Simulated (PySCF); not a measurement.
**CCl4 (carbon tetrachloride): levels of theory compared**

Aim: a comparison of 4 runs (HF/STO-3G, HF/3-21G, B3LYP/6-31G*, SCS-MP2/def2-SVP) of CCl4 (carbon tetrachloride). Input form: a Python script.

The calculation is run with PySCF 2.14.0.

1 further run of the same task is left out (set aside as unsound or not needed).

**Experimental background.**

Q: Where does the vapour absorb in the ultraviolet?

A: Synchrotron photoabsorption at room temperature, with a resolution of a few meV, finds a weak lowest band at 6.156 eV, which the source links to Jahn–Teller distortion of the first excited state [1]. Stronger maxima follow at 7.06 and 8.93 eV, both assigned to valence transitions, although the second may also contain a 4s Rydberg contribution [1]. Earlier absorption spectra quoted there place the 7.06 eV maximum about 0.02 eV lower or higher [1]. The bands at 9.343 and 9.652 eV are of mixed valence and Rydberg character, the latter being the strongest, and a Rydberg band lies at 10.26 eV [1].

Q: What do the core-level spectra show?

A: Soft X-ray absorption of the gas gives chlorine L₃ peaks at 200.35 eV (2p₃/₂ → 7a₁*), 203.15 eV (2p₃/₂ → 8t₂*) and 203.98 eV (Rydberg), and a carbon K-edge peak at 290.91 eV (1s → 8t₂*) [3]. These are fitted components, assigned with the help of earlier literature [3]. The L₂ partners lie 1.6 eV higher [3], so a calculation without spin–orbit coupling should fall roughly 0.5 eV above the L₃ positions.

Q: What are the vibrational frequencies and the rotational constant?

A: Values quoted from earlier experiments are 218.0 cm⁻¹ for the e bend (ν₂), 309.7 cm⁻¹ for the t₂ bend (ν₄), 456.6 cm⁻¹ for the symmetric stretch (ν₁) and 790.6 cm⁻¹ for the asymmetric stretch (ν₃) [3]. Anharmonicity lowers such fundamentals below the harmonic frequencies, but ν₃ is also pushed upwards by Fermi resonance with ν₁ + ν₄, so it is a poor test of a harmonic calculation. The rotational constant, also quoted, is 0.057 cm⁻¹ [3].

Q: What is known of ionisation and positron binding?

A: The second ionisation energy, for removal of a 7t₂ electron, is 12.27 eV; this is an adiabatic value quoted from earlier photoelectron data [1]. Resonant annihilation in the gas gives a positron binding energy of 55 ± 10 meV, the wide error bar reflecting additional uncertainties in the measurement [2].

Sources

[1] "Symmetry Breaking in the Lowest-Lying Excited-State of CCl4: Valence Shell Spectroscopy in the 5.0–10.8 eV Photon Energy Range" (2024, doi:10.3390/molecules29235619)
[2] "Effect of chlorination on positron binding to hydrocarbons: experiment and theory" (2021, arXiv:2104.05338)
[3] "Measurement of Coherent Vibrational Dynamics with X-ray Transient Absorption Spectroscopy Simultaneously at the Carbon K- and Chlorine L$_{2,3}$- Edges" (2024, arXiv:2405.05437)

The runs below aren't set against these values.

### Step 1. Starting point

CCl4: 5 atoms, total charge 0, spin state singlet. As SMILES, `ClC(Cl)(Cl)Cl`. The shape is that of a GFN2-xTB optimisation.

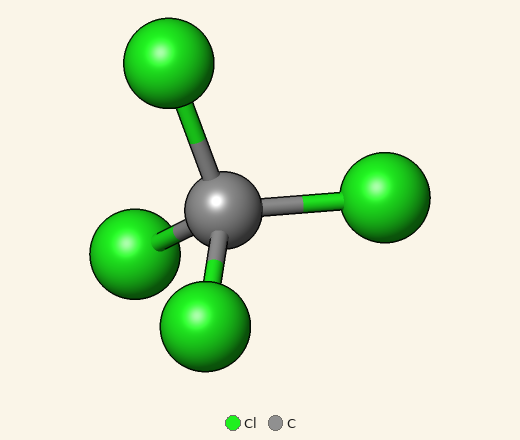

The structure, seen from a chosen angle (chlorine green, carbon grey).

### Step 2. The energy at HF/STO-3G (run 1)

Input file input.xyz:

```xyz
5

Cl    -0.670280     0.147370     1.630230
C     -0.000110     0.000140    -0.000110
Cl     1.447100    -1.016220     0.047530
Cl    -1.202890    -0.736450    -1.067600
Cl     0.426170     1.605160    -0.610050
```

Input file input.py:

```python
# carbon tetrachloride
from pyscf import gto, scf

mol = gto.M(
    atom='input.xyz',
    max_memory=1860,
    basis='sto-3g',
    spin=0,
    charge=0,
    verbose=3,
)

hf = scf.RHF(mol)
hf.conv_tol = 1e-10
hf.kernel()
if not hf.converged:
    hf = hf.newton().run(hf.mo_coeff, hf.mo_occ)

etot = hf.e_tot
print('E = %.10f Eh' % etot)
```

Run with:

```sh
OMP_NUM_THREADS=1 python input.py
```

What it wrote:

```text
converged SCF energy = -1855.67193958757
E = -1855.6719395876 Eh
```

Wall time 0.6 s (1 thread of Arm Neoverse V2, shared host); peak memory 0.1 GiB.

### Step 3. A single-point energy at HF/3-21G (run 2)

Input file calc.py:

```python
from pyscf import gto, scf

molecule = gto.M(
    atom='''
Cl  -0.670280   0.147370   1.630230
C   -0.000110   0.000140  -0.000110
Cl   1.447100  -1.016220   0.047530
Cl  -1.202890  -0.736450  -1.067600
Cl   0.426170   1.605160  -0.610050
''',
    basis='3-21g',
    charge=0,
    max_memory=1860,
    verbose=3,
)

mf = scf.RHF(molecule)
mf.conv_tol = 1e-10
mf.kernel()
if not mf.converged:
    mf = mf.newton().run(mf.mo_coeff, mf.mo_occ)

etot = mf.e_tot
print('Final energy', etot)
```

Run with:

```sh
OMP_NUM_THREADS=1 python calc.py
```

What it wrote:

```text
converged SCF energy = -1866.76382300374
Final energy -1866.7638230037428
```

Wall time 0.68 s (1 thread of Arm Neoverse V2, shared host); peak memory 0.11 GiB.

Run 3 isn't shown in full; the table further down has it.

### Step 4. The energy at SCS-MP2/def2-SVP (run 4)

Input file calc.py:

```python
# carbon tetrachloride
from pyscf import gto, scf, mp

mol = gto.Mole()
mol.atom = '''
Cl    -1.266646     0.278489     3.080688
C     -0.000208     0.000265    -0.000208
Cl     2.734623    -1.920377     0.089819
Cl    -2.273133    -1.391689    -2.017472
Cl     0.805345     3.033313    -1.152827
'''
mol.charge = 0
mol.basis = 'def2-svp'
mol.verbose = 3
mol.max_memory = 1860
mol.spin = 0
mol.unit = 'bohr'
mol.build()

hf = scf.RHF(mol)
hf.conv_tol = 1e-10
hf.kernel()
if not hf.converged:
    hf = hf.newton().run(hf.mo_coeff, hf.mo_occ)

pt = mp.MP2(hf, frozen=21).run()
e_final = hf.e_tot + 1.2 * pt.e_corr_os + pt.e_corr_ss / 3
print('E(%s) = %.9f' % ('SCS-MP2', e_final))
```

Run with:

```sh
OMP_NUM_THREADS=1 python calc.py
```

What it wrote:

```text
converged SCF energy = -1875.20009302647
E(RMP2) = -1875.88217383495  E_corr = -0.682080808479021
E(SCS-RMP2) = -1875.85673539613  E_corr = -0.656642369664511
E(SCS-MP2) = -1875.856735396
```

It took 1.5 s on 1 thread of Arm Neoverse V2, shared host; peak memory 0.19 GiB.

### Step 5. All runs side by side

| run | level | integration grid | frozen core orbitals | energy (Eh) | dipole moment (D) of the reference | HOMO energy (eV) | LUMO energy (eV) | wall time |
| --- | --- | --- | --- | --- | --- | --- | --- | --- |
| 1 | HF/STO-3G | – | – | -1855.671940 | 0.00 | -11.85 | 5.82 | 0.6 s |
| 2 | HF/3-21G | – | – | -1866.763823 | 0.00 | -12.97 | 2.29 | 0.68 s |
| 3 | B3LYP/6-31G* (spherical functions) | 5 | – | -1878.839134 | 0.00 | -8.79 | -1.80 | 14 s |
| 4 | SCS-MP2/def2-SVP | – | 21 | -1875.856735 | 0.00 | -12.46 | 3.68 | 1.5 s |

### Step 6. What came out

| quantity | value |
| --- | --- |
| run 4: total energy | -1875.85674 Eh |
| run 4: dipole moment (Hartree–Fock density) | 0.00 D |
| run 4: HOMO energy (Hartree–Fock orbitals) | -12.46 eV |
| run 4: LUMO energy (Hartree–Fock orbitals) | 3.68 eV |
| run 4: HOMO–LUMO gap (Hartree–Fock orbitals) | 16.14 eV |
| run 4: correlation energy (21 core orbitals frozen) | -656.6 mEh |

Over runs 1, 2, 3 the HOMO–LUMO gap runs from 6.98 eV (B3LYP/6-31G*) to 17.67 eV (HF/STO-3G). The two ends differ in method and basis. In run 1 the basis is minimal, so the values are rough. All runs together took 17 s, the longest 14 s.
